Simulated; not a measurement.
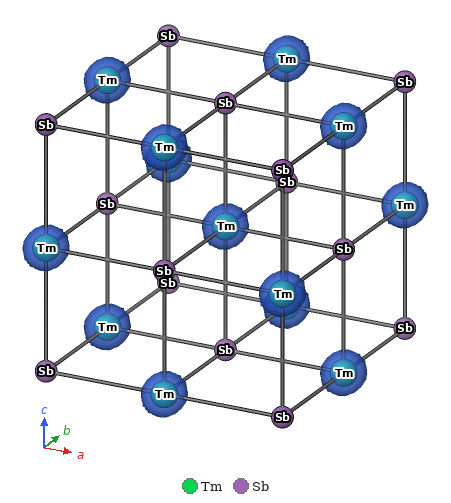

*TmSb. Isosurfaces of the spin density at +0.6 (blue) and −0.6 e/Å³ (red), seen at an oblique angle. Sticks mark near contacts.*

Space group Fm-3m; computed pressure about 3 GPa in this cell; the SCF solution may not be the lowest one; no Hubbard U on the f states and no spin–orbit coupling; the program warned that a lower state may break the symmetry and an open shell was started evenly filled; spin-polarised.

Computed with Kohn-Sham DFT of a periodic cell, PBE, built-in PAW polarizable.

In a PAW calculation such maps are meaningful between the atoms, not at the nuclei.

**Which atoms carry the moments, and with what signs?**

The spin density sits on Tm: +1.5 μB (×4) in one cell of 8 atoms: parallel moments, as they must be, since the calculation's own cell holds one magnetic site. The cell of the calculation (2 atoms) carries 1.5 μB of net spin moment. Only one sign reaches the isovalue.

The PBE single point behind this (2 atoms in its input) needed 37 s of wall time on 2 threads of Arm Neoverse V1, with a peak memory of 0.53 GiB. The host was shared, and the program was a development build.
